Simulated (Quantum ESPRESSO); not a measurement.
# GaSb: vibrational entropy S against temperature, fitted and tested on a withheld row

The database entry behind the starting cell differs from later determinations by our own check (about 0.4 % long), so it need not match the best structure at ambient conditions.

System: GaSb, 1 Ga and 1 Sb in the cell, space group F-43m. Cell as run: a = 4.276, b = 4.276, c = 4.276 Å, angles 60.0, 60.0, 60.0°, 2 atoms. From the study “GaSb (F-43m): phonons by linear response”.

Method: DFT LDA, scalar-relativistic, plane waves, PseudoDojo norm-conserving pseudopotentials (Quantum ESPRESSO 7.5). Settings shared by all rows: cutoff 92 Ry, 8×8×8 k-mesh, fixed occupations, 2×2×2 q-mesh, acoustic sum rule “simple”, DOS mesh 13×13×13. These are harmonic frequencies at zero temperature: anharmonic shifts and linewidths and thermal expansion are left out. Spin-orbit coupling is left out, which can matter for the heavy elements here. The q mesh stands for a supercell only 8.6 Å across, so branches between the solved wavevectors are rough.

Harmonic thermodynamic functions per atom, summed over the density of states scaled to three modes an atom; melting is ignored.

The table, with one value held back:

```csv
temperature (K),vibrational entropy S (J/mol-atom/K)
0,0.00
50,6.55
100,15.54
200,29.39
300,38.75
400,45.65
500,51.09
600,55.57
700,?
800,62.67
900,65.59
1000,68.21
```

Q: Choose a law, fit it, and give the withheld vibrational entropy S (temperature = 700 K).

**Law.** At high temperature the harmonic entropy is S = 3R [ln(T/θ₀) + 1] + b/T², with kθ₀ the geometric mean of ħω, so S − 3R ln T is a straight line in 1/T² (3R = 24.943 J/(mol K), T in K). Only rows from 300 K up are used. In symbols, S − 3R ln T = c0 + c1 (10⁴/T²), with vibrational entropy S in J/mol-atom/K.

**Fit.** Least squares on 7 rows: the means are 0.0399084 for 10⁴/T² and -103.926 for S − 3R ln T; the sums about the means are Sxx = 0.00797109 and Sxy = 0.0452739. So c1 = Sxy/Sxx = 5.6798 and c0 = -103.926 − c1 × 0.0399084 = -104.152.

```csv
temperature (K),10⁴/T²,S − 3R ln T,computed,fit,computed − fit
300,0.11111,-103.5217,38.75,38.751,-0.001
400,0.0625,-103.7975,45.65,45.650,0.000
500,0.04,-103.9235,51.09,51.089,0.001
600,0.027778,-103.9912,55.57,55.567,0.003
800,0.015625,-104.0669,62.67,62.674,-0.004
900,0.012346,-104.0849,65.59,65.593,-0.003
1000,0.01,-104.0929,68.21,68.208,0.002
```

The intercept is 3R (1 − ln θ₀), so θ₀ = exp(1 − c0/3R) = 177 K, or 123 cm⁻¹.

**Prediction.** At temperature = 700 K, 10⁴/T² = 0.020408, the fit gives S − 3R ln T = -104.0361, so the law predicts 59.370 J/mol-atom/K. The computed value is 59.37 J/mol-atom/K, within one unit of its last digit of the prediction. The row lies between fitted rows, so this is an interpolation.

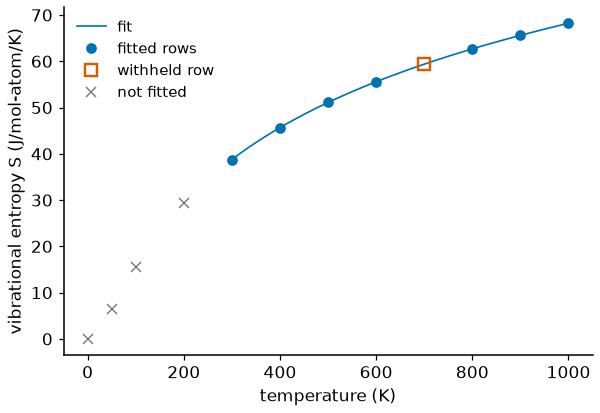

The rows, the fitted law and the withheld row.

Measured cost of this study's runs, whether or not they are used above (LDA, GaSb, 2 atoms, k-mesh 8×8×8, cutoff 92 Ry), on shared hosts:

| program | run | q-mesh | hardware | wall time |
| --- | --- | --- | --- | --- |
| Quantum ESPRESSO's pw.x | SCF | – | 4 MPI ranks of Intel Xeon 6975P-C (Granite Rapids) | 14 s |
| Quantum ESPRESSO's ph.x | phonons by linear response | 2×2×2 | 4 MPI ranks of Intel Xeon 6975P-C (Granite Rapids) | 36 min |
| Quantum ESPRESSO's matdyn.x | phonon density of states | 2×2×2 | 1 thread of Intel Xeon 6975P-C (Granite Rapids) | 3.8 s |

Each time is that of one step. Some steps read the files of earlier runs, which need not all be listed here.

[Host names and launcher messages were left out of these logs when they were recorded.]

[Logs are printed without paths, hosts, clocks, repeated set-up lines and the standing remarks that a program may print on its own settings, such as how far it seeks lower states.]

[Hosts, paths, dates, database ids (printed as entryN), source tags and the programs' standing remarks are cut or masked in the printed files.]
